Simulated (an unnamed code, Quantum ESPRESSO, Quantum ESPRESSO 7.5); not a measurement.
# Work function of Zn(0001), 6 layers

How much energy does it take to lift an electron out of Zn(0001), 6 layers, and how far do the settings matter?

Method: plane-wave DFT, PBE, GBRV ultrasoft pseudopotentials (cross-check by the unnamed code with PAW datasets), in Quantum ESPRESSO 7.5.

**Measured values to reproduce.**

For Zn (polycrystalline sample, no single face), “Anisotropic work function of elemental crystals” (2019, arxiv:1902.07811) quotes earlier work: work function, loosely compared (polycrystalline sample, no single face) 4.33 eV.

## (1) The structure

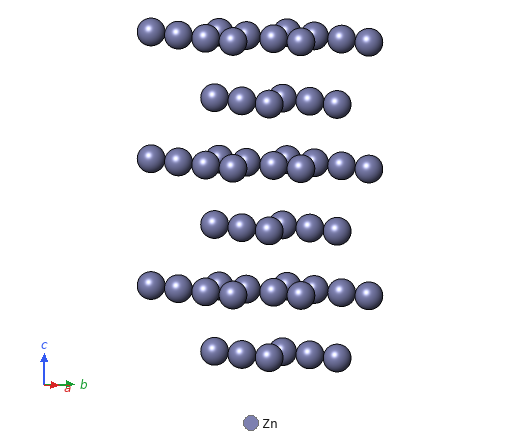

Start, viewed from the side, with the c axis up; zinc blue. 3×2×1 cells are drawn. Some periodic images of atoms are drawn too.

The cell holds 6 atoms: 6 Zn. Cell: a = 2.660 Å, b = 2.660 Å, c = 28.342 Å, α = 90.0°, β = 90.0°, γ = 60.0°. It derives from Zn. Vacuum lies along c.

## (2) Relaxing the ions

BFGS moves the free atoms until their forces fall under forc_conv_thr; those flagged 0 0 0 are held.

The input, relax.in:

```
&control
  prefix = 'relax'
  outdir = './out'
  pseudo_dir = './pseudo'
  nstep = 40
  forc_conv_thr = 0.001
  calculation = 'relax'
/
&system
  ibrav = 0
  nat = 6
  ntyp = 1
  ecutwfc = 40
  ecutrho = 200
  occupations = 'smearing'
  smearing = 'mv'
  degauss = 0.02
/
&electrons
  conv_thr = 1e-07
  mixing_beta = 0.4
  electron_maxstep = 120
  mixing_mode = 'local-TF'
/
&ions
/
ATOMIC_SPECIES
  Zn  65.3800  zn_pbe_v1.uspp.F.UPF
CELL_PARAMETERS angstrom
  2.66000000000000 0.00000000000000 0.00000000000000
  1.33000000000000 2.30362757406661 0.00000000000000
  0.00000000000000 0.00000000000000 28.34240000000000
ATOMIC_POSITIONS crystal
  Zn  0.666666666700 0.666666666700 0.282262617139
  Zn  0.000000000000 0.000000000000 0.369357570283
  Zn  0.666666666700 0.666666666700 0.456452523428 0 0 0
  Zn  0.000000000000 0.000000000000 0.543547476572 0 0 0
  Zn  0.666666666700 0.666666666700 0.630642429717
  Zn  0.000000000000 0.000000000000 0.717737382861
K_POINTS automatic
  12 12 1 0 0 0
```

Launch:

```console
> OMP_NUM_THREADS=1 mpirun -n 8 pw.x -nk 8 -in relax.in > relax.out
```

The program printed:

```text
Program PWSCF v.7.5 starts
[citation notice left out]

     Parallel version (MPI & OpenMP), running on       8 processor cores
     Number of MPI processes:                 8
     Threads/MPI process:                     1

     MPI processes distributed on     1 nodes
[...]
Current dimensions of program PWSCF are:
     Max number of different atomic species (ntypx) = 10
     Max number of k-points (npk) =  40000
     Max angular momentum in pseudopotentials (lmaxx) =  4
     Message from routine setup:
     using ibrav=0 with symmetry is DISCOURAGED, use correct ibrav instead

     K-points division:     npool     =       8
     Subspace diagonalization in iterative solution of the eigenvalue problem:
     a serial algorithm will be used

     G-vector sticks info
     --------------------
     sticks:   dense  smooth     PW     G-vecs:    dense   smooth      PW
     Sum         349     283     91                56077    39989    7595

     Using Slab Decomposition

     bravais-lattice index     =            0
     lattice parameter (alat)  =       5.0267  a.u.
     unit-cell volume          =    1171.9987 (a.u.)^3
     number of atoms/cell      =            6
     number of atomic types    =            1
     number of electrons       =       120.00
     number of Kohn-Sham states=           72
     kinetic-energy cutoff     =      40.0000  Ry
     charge density cutoff     =     200.0000  Ry
     scf convergence threshold =      1.0E-07
     mixing beta               =       0.4000
     number of iterations used =            8  local-TF  mixing
     energy convergence thresh.=      1.0E-04
     force convergence thresh. =      1.0E-03
     Exchange-correlation= SLA  PW   PBE  PBE
                           (   1   4   3   4   0   0   0)
     nstep                     =           40

     celldm(1)=   5.026671  celldm(2)=   0.000000  celldm(3)=   0.000000
     celldm(4)=   0.000000  celldm(5)=   0.000000  celldm(6)=   0.000000

     crystal axes: (cart. coord. in units of alat)
               a(1) = (   1.000000   0.000000   0.000000 )
               a(2) = (   0.500000   0.866025   0.000000 )
               a(3) = (   0.000000   0.000000  10.655038 )

     reciprocal axes: (cart. coord. in units 2 pi/alat)
               b(1) = (  1.000000 -0.577350  0.000000 )
               b(2) = (  0.000000  1.154701  0.000000 )
               b(3) = (  0.000000  0.000000  0.093852 )

     PseudoPot. # 1 for Zn read from file:
     ./pseudo/zn_pbe_v1.uspp.F.UPF
     Pseudo is Ultrasoft, Zval = 20.0
     Generated by new atomic code, or converted to UPF format
     Using radial grid of  943 points,  6 beta functions with:
                l(1) =   0
                l(2) =   0
                l(3) =   1
                l(4) =   1
                l(5) =   2
                l(6) =   2
     Q(r) pseudized with  8 coefficients,  rinner =    1.100   1.100   1.100
                                                       1.100   1.100

     atomic species   valence    mass     pseudopotential
     Zn               20.00    65.38000     Zn( 1.00)

     12 Sym. Ops., with inversion, found ( 6 have fractional translation)

   Cartesian axes

     site n.     atom                  positions (alat units)
         1        Zn     tau(   1) = (   1.0000000   0.5773503   3.0075188  )
         2        Zn     tau(   2) = (   0.0000000   0.0000000   3.9355188  )
         3        Zn     tau(   3) = (   1.0000000   0.5773503   4.8635188  )
         4        Zn     tau(   4) = (   0.0000000   0.0000000   5.7915188  )
         5        Zn     tau(   5) = (   1.0000000   0.5773503   6.7195188  )
         6        Zn     tau(   6) = (   0.0000000   0.0000000   7.6475188  )

     number of k points=    19  Marzari-Vanderbilt smearing, width (Ry)=  0.0200
                       cart. coord. in units 2pi/alat
        k(    1) = (   0.0000000   0.0000000   0.0000000), wk =   0.0138889
        k(    2) = (   0.0000000   0.0962250   0.0000000), wk =   0.0833333
        k(    3) = (   0.0000000   0.1924501   0.0000000), wk =   0.0833333
        k(    4) = (   0.0000000   0.2886751   0.0000000), wk =   0.0833333
        k(    5) = (   0.0000000   0.3849002   0.0000000), wk =   0.0833333
        k(    6) = (   0.0000000   0.4811252   0.0000000), wk =   0.0833333
        k(    7) = (   0.0000000  -0.5773503   0.0000000), wk =   0.0416667
        k(    8) = (   0.0833333   0.1443376   0.0000000), wk =   0.0833333
        k(    9) = (   0.0833333   0.2405626   0.0000000), wk =   0.1666667
        k(   10) = (   0.0833333   0.3367877   0.0000000), wk =   0.1666667
[...]
k(   19) = (   0.3333333  -0.5773503   0.0000000), wk =   0.0277778

     Dense  grid:    56077 G-vectors     FFT dimensions: (  24,  24, 243)

     Smooth grid:    39989 G-vectors     FFT dimensions: (  24,  24, 216)

     Estimated max dynamical RAM per process >      98.27 MB

     Estimated total dynamical RAM >     690.31 MB

     Initial potential from superposition of free atoms

     starting charge     119.9992, renormalised to     120.0000

     negative rho (up, down):  4.905E-04 0.000E+00
     Starting wfcs are   78 randomized atomic wfcs

     total cpu time spent up to now is        1.2 secs

     per-process dynamical memory:    68.2 Mb

     Self-consistent Calculation

     iteration #  1     ecut=    40.00 Ry     beta= 0.40
     Davidson diagonalization with overlap
     ethr =  1.00E-02,  avg # of iterations =  4.6

     Threshold (ethr) on eigenvalues was too large:
     Diagonalizing with lowered threshold

     Davidson diagonalization with overlap
     ethr =  1.57E-04,  avg # of iterations =  4.5

     negative rho (up, down):  4.902E-04 0.000E+00

     total cpu time spent up to now is        6.7 secs

     total energy              =   -2769.30158307 Ry
     estimated scf accuracy    <       0.18886815 Ry

     iteration #  2     ecut=    40.00 Ry     beta= 0.40
[...]
negative rho (up, down):  4.926E-04 0.000E+00

[...]
total energy              =   -2769.29511102 Ry
     estimated scf accuracy    <       0.05156298 Ry

     iteration #  3     ecut=    40.00 Ry     beta= 0.40
[...]
negative rho (up, down):  4.460E-04 0.000E+00

[...]
total energy              =   -2769.29917034 Ry
     estimated scf accuracy    <       0.00705839 Ry

     iteration #  4     ecut=    40.00 Ry     beta= 0.40
[...]
negative rho (up, down):  3.798E-04 0.000E+00

[...]
atom    2 type  1   force =     0.00000000    0.00000000    0.00024756
     atom    3 type  1   force =     0.00000000    0.00000000    0.00045792
     atom    4 type  1   force =     0.00000000    0.00000000   -0.00045792
     atom    5 type  1   force =     0.00000000    0.00000000   -0.00024756
     atom    6 type  1   force =     0.00000000    0.00000000    0.00278472

     Total force =     0.003954     Total SCF correction =     0.000294
     Energy error            =      2.1E-05 Ry
     Gradient error          =      2.8E-03 Ry/Bohr

     number of scf cycles    =   3
     number of bfgs steps    =   2

     energy             old  =   -2769.2994090711 Ry
     energy             new  =   -2769.2994302455 Ry

     CASE: energy            _new < energy            _old

     WARNING: bfgs curvature condition failed, Theta= 0.640
     new trust radius        =       0.0054361436 bohr
     new conv_thr            =       0.0000000010 Ry

ATOMIC_POSITIONS (crystal)
Zn               0.6666666667        0.6666666667        0.2820899955
Zn               0.0000000000        0.0000000000        0.3695052563
Zn               0.6666666667        0.6666666667        0.4564525234    0   0   0
Zn               0.0000000000        0.0000000000        0.5435474766    0   0   0
Zn               0.6666666667        0.6666666667        0.6304947437
Zn               0.0000000000        0.0000000000        0.7179100045

[...]
NEW-OLD atomic charge density approx. for the potential

     negative rho (up, down):  3.797E-04 0.000E+00

     total cpu time spent up to now is       58.8 secs

     per-process dynamical memory:    81.7 Mb

[...]
!    total energy              =   -2769.29944295 Ry
[...]
Total force =     0.003404     Total SCF correction =     0.000130
[...]
number of bfgs steps    =   3
[...]
energy             new  =   -2769.2994429482 Ry
[...]
WARNING: info= 18 for Hessian
     new trust radius        =       0.0081542155 bohr
[...]
!    total energy              =   -2769.29944987 Ry
[...]
!    total energy              =   -2769.29985714 Ry
[...]
Total force =     0.003641     Total SCF correction =     0.000095
[...]
number of bfgs steps    =  14
[...]
energy             new  =   -2769.2998571448 Ry
[...]
new trust radius        =       0.0222095643 bohr
[...]
Self-consistent Calculation

     iteration #  1     ecut=    40.00 Ry     beta= 0.40
     Davidson diagonalization with overlap
     ethr =  1.00E-06,  avg # of iterations =  5.0

     Threshold (ethr) on eigenvalues was too large:
     Diagonalizing with lowered threshold

     Davidson diagonalization with overlap
     ethr =  5.09E-09,  avg # of iterations =  2.8

     negative rho (up, down):  5.817E-04 0.000E+00

     total cpu time spent up to now is      296.0 secs

     total energy              =   -2769.29987428 Ry
     estimated scf accuracy    <       0.00000605 Ry

[...]
iteration #  7     ecut=    40.00 Ry     beta= 0.40
[...]
negative rho (up, down):  5.813E-04 0.000E+00

[...]
End of self-consistent calculation

          k = 0.0000 0.0000 0.0000 (  4931 PWs)   bands (ev):

  -121.5012-121.5007-121.4346-121.4346-121.1904-121.1904 -75.6547 -75.6484
   -75.6371 -75.6371 -75.6364 -75.6364 -75.5845 -75.5845 -75.5703 -75.5703
   -75.5703 -75.5703 -75.3541 -75.3541 -75.3202 -75.3202 -75.3202 -75.3202
    -5.1043  -4.5828  -4.0096  -3.5929  -3.3554  -3.3493  -2.7544  -2.6327
    -2.5539  -2.5539  -2.5321  -2.5321  -2.4703  -2.4703  -2.4674  -2.4674
    -2.4078  -2.2142  -2.2142  -2.2137  -2.2137  -2.1274  -2.1274  -2.0423
    -2.0423  -1.9736  -1.9736  -1.9542  -1.9542  -1.8538  -1.7413  -1.7413
    -1.7413  -1.7413  -0.7885   0.8299   2.3395   4.4806   6.4926   8.2426
     8.6547   9.6628   9.7597  11.6127  11.7991  13.9739  14.4817  16.7466

          k = 0.0000 0.0962 0.0000 (  4939 PWs)   bands (ev):

  -121.5010-121.5005-121.4344-121.4344-121.1902-121.1902 -75.6544 -75.6483
   -75.6390 -75.6383 -75.6376 -75.6369 -75.5843 -75.5843 -75.5722 -75.5722
   -75.5708 -75.5708 -75.3539 -75.3539 -75.3221 -75.3221 -75.3207 -75.3207
    -4.8989  -4.3825  -3.8272  -3.4666  -3.2431  -3.2365  -2.7369  -2.6254
    -2.5807  -2.5590  -2.5066  -2.4958  -2.4913  -2.4861  -2.4345  -2.4238
    -2.4209  -2.2453  -2.2392  -2.1748  -2.1727  -2.1691  -2.1518  -2.1387
    -2.0743  -2.0508  -2.0059  -1.9792  -1.9555  -1.8082  -1.7829  -1.7478
    -1.7478  -1.5880  -0.5859   0.9835   2.6145   4.6905   6.6910   8.4343
     8.8521   9.8602   9.9553  11.8112  11.9911  14.1752  14.6689  16.9526

          k = 0.0000 0.1925 0.0000 (  4949 PWs)   bands (ev):

  -121.5005-121.5000-121.4339-121.4339-121.1897-121.1897 -75.6536 -75.6481
   -75.6441 -75.6435 -75.6390 -75.6382 -75.5838 -75.5837 -75.5774 -75.5774
   -75.5721 -75.5721 -75.3534 -75.3534 -75.3273 -75.3273 -75.3221 -75.3221
    -4.3082  -3.8225  -3.3608  -3.1931  -2.9725  -2.9631  -2.7107  -2.6502
    -2.6210  -2.5962  -2.5346  -2.5127  -2.4829  -2.3877  -2.3764  -2.3604
    -2.3602  -2.2974  -2.2927  -2.2648  -2.2576  -2.1820  -2.1591  -2.0943
    -2.0499  -2.0264  -1.9939  -1.9823  -1.9572  -1.9076  -1.7665  -1.7655
    -1.7653  -1.1562  -0.0609   1.4436   3.3887   5.3165   7.2820   9.0072
     9.4436  10.4486  10.5395  12.4009  12.5589  14.7597  15.1997  15.8092

          k = 0.0000 0.2887 0.0000 (  4979 PWs)   bands (ev):

  -121.4998-121.4994-121.4333-121.4333-121.1890-121.1890 -75.6528 -75.6517
   -75.6503 -75.6474 -75.6410 -75.6401 -75.5846 -75.5846 -75.5830 -75.5830
   -75.5740 -75.5740 -75.3527 -75.3527 -75.3345 -75.3345 -75.3239 -75.3239
    -3.5251  -3.2296  -3.0591  -3.0493  -2.8193  -2.7962  -2.7327  -2.7103
    -2.6375  -2.5812  -2.5093  -2.5026  -2.4298  -2.3543  -2.3065  -2.2608
    -2.2152  -2.2117  -2.1755  -2.1391  -2.1230  -2.1178  -2.1021  -2.0932
    -2.0560  -2.0262  -1.9760  -1.8445  -1.8408  -1.8406  -1.7890  -1.7886
    -1.2956  -0.3821   0.7986   2.2463   4.5704   6.3411   8.2489   9.9464
    10.4248  11.4031  11.4912  12.1053  12.6227  13.2031  13.4213  13.7227

          k = 0.0000 0.3849 0.0000 (  4995 PWs)   bands (ev):

  -121.4991-121.4988-121.4326-121.4326-121.1884-121.1884 -75.6587 -75.6581
   -75.6508 -75.6473 -75.6429 -75.6419 -75.5917 -75.5917 -75.5823 -75.5823
   -75.5759 -75.5759 -75.3519 -75.3519 -75.3416 -75.3416 -75.3258 -75.3258
    -3.2278  -3.1608  -3.1023  -3.0796  -2.8789  -2.8705  -2.8048  -2.7670
    -2.7287  -2.6298  -2.4895  -2.3911  -2.3224  -2.3020  -2.2256  -2.1894
    -2.1139  -2.0892  -2.0767  -2.0097  -1.9730  -1.9632  -1.9594  -1.9584
    -1.9094  -1.9028  -1.8114  -1.8110  -1.6519  -1.6518  -1.2341  -0.7643
    -0.0648   0.9047   2.0817   3.4508   6.0856   7.7029   8.7768   9.2422
     9.4885  10.0587  10.7051  11.5554  11.8008  12.2120  12.8195  12.8861

          k = 0.0000 0.4811 0.0000 (  5022 PWs)   bands (ev):

  -121.4985-121.4983-121.4321-121.4321-121.1879-121.1879 -75.6639 -75.6633
   -75.6498 -75.6472 -75.6443 -75.6432 -75.5969 -75.5969 -75.5817 -75.5817
   -75.5773 -75.5773 -75.3514 -75.3514 -75.3468 -75.3468 -75.3272 -75.3272
    -3.2549  -3.2280  -3.1751  -3.1426  -2.9774  -2.9423  -2.8668  -2.8299
    -2.7992  -2.6929  -2.4863  -2.4234  -2.3363  -2.3044  -2.2126  -2.1187
    -2.1007  -2.0201  -2.0150  -1.9713  -1.8430  -1.8398  -1.8355  -1.8345
    -1.8302  -1.8204  -1.7587  -1.7584  -1.5075  -1.5075   0.5384   1.0333
     1.7140   2.6300   3.7041   4.7127   6.1691   6.4121   7.0234   7.7991
     7.8542   9.0260   9.3633  10.6138  11.5034  12.7708  13.2535  13.5690

[...]
the Fermi energy is     5.2765 ev

!    total energy              =   -2769.29987495 Ry
     estimated scf accuracy    <          4.7E-10 Ry
     smearing contrib. (-TS)   =
[key lines of the parts left out:]
convergence has been achieved in   8 iterations
```

Run time: 6.8 min. Hardware: 8 MPI ranks of Arm Neoverse V1, shared host; peak memory 0.99 GiB; 54 min of CPU time.

Relaxation path:

```csv
step,energy less that of the first step (eV),largest force (eV/Å)
1,0.0000,0.0847
2,-0.0003,0.0500
3,-0.0006,0.0716
4,-0.0007,0.0618
5,-0.0008,0.0541
6,-0.0009,0.0517
7,-0.0011,0.0532
8,-0.0013,0.0484
9,-0.0016,0.0464
10,-0.0020,0.0435
11,-0.0026,0.0368
12,-0.0034,0.0310
13,-0.0044,0.0411
14,-0.0055,0.0513
15,-0.0064,0.0631
16,-0.0066,0.0631
17,-0.0071,0.0584
18,-0.0076,0.0476
19,-0.0085,0.0288
20,-0.0088,0.0025
```

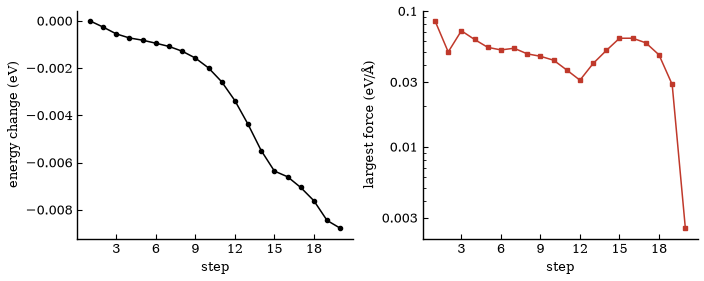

Energy and largest force along the relaxation.

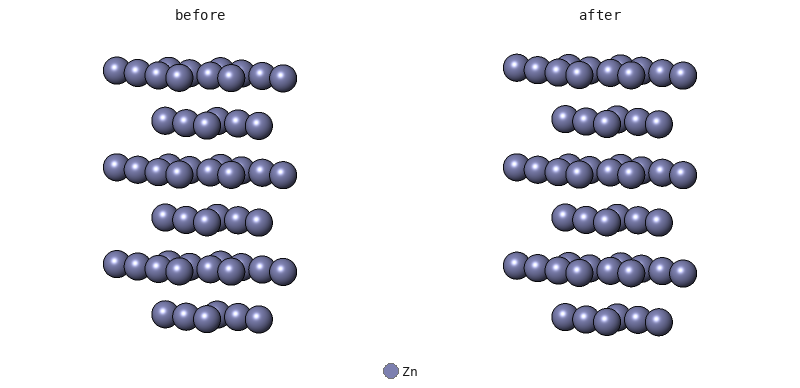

The structure before and after the relaxation, drawn at the same scale.

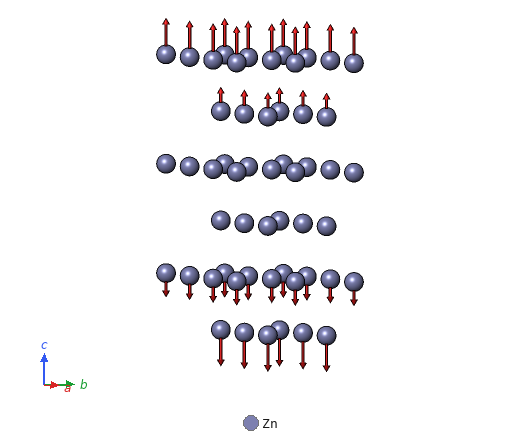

Displacements in the relaxation, exaggerated; the longest in the cell stands for 0.14 Å. 3×2×1 cells are drawn. Some periodic images of atoms are drawn too.

The atoms that moved most (Å):

```csv
atom,dx,dy,dz,length
Zn1,0.000,0.000,-0.143,0.143
Zn6,0.000,0.000,0.143,0.143
Zn5,0.000,0.000,0.082,0.082
Zn2,0.000,0.000,-0.082,0.082
```

The relaxed structure:

```cif
data_structure
_symmetry_space_group_name_H-M 'P 1'
_symmetry_Int_Tables_number 1
_cell_length_a 2.6600
_cell_length_b 2.6600
_cell_length_c 28.3424
_cell_angle_alpha 90.000
_cell_angle_beta 90.000
_cell_angle_gamma 60.000
_cell_volume 173.67
loop_
_atom_site_label
_atom_site_type_symbol
_atom_site_fract_x
_atom_site_fract_y
_atom_site_fract_z
_atom_site_occupancy
Zn1 Zn 0.66667 0.66667 0.27722 1
Zn2 Zn 0.00000 0.00000 0.36647 1
Zn3 Zn 0.66667 0.66667 0.45645 1
Zn4 Zn 0.00000 0.00000 0.54355 1
Zn5 Zn 0.66667 0.66667 0.63353 1
Zn6 Zn 0.00000 0.00000 0.72278 1
```

The relaxation lowers the energy by 1 meV an atom. On the free atoms the largest force ends at 0.003 eV/Å.

Numbers from this step:

| Property | Result |
| --- | --- |
| free energy | -37678.2464 eV |
| Fermi energy | 5.266 eV |

The program's own clock; routines nest. Time by routine:

```csv
routine,wall time (s),calls
PWSCF,408.2,1
electrons,399.9,20
c_bands,304.9,148
cegterg,287.9,444
h_psi,188.8,1466
fftw,176.3,182012
vloc_psi,157.2,1466
sum_band,46.95,148
mix_rho,37.26,148
ffts,26.22,13580
calbec,25.66,2150
h_psi:calbec,15.57,1466
add_vuspsi,15.47,1466
s_psi,15.44,1466
```

[end of part 1 of 6]

[Logs are printed without paths, hosts, clocks, repeated set-up lines and the standing remarks that a program may print on its own settings, such as how far it seeks lower states.]

[Hosts, paths, dates, database ids (printed as entryN), source tags and the programs' standing remarks are cut or masked in the printed files.]

[Maps of the electrostatic potential energy from the unnamed code leave out the sawtooth potential of an applied field or a dipole correction, so their vacuum need not be flat; planar profiles and work functions include it.]
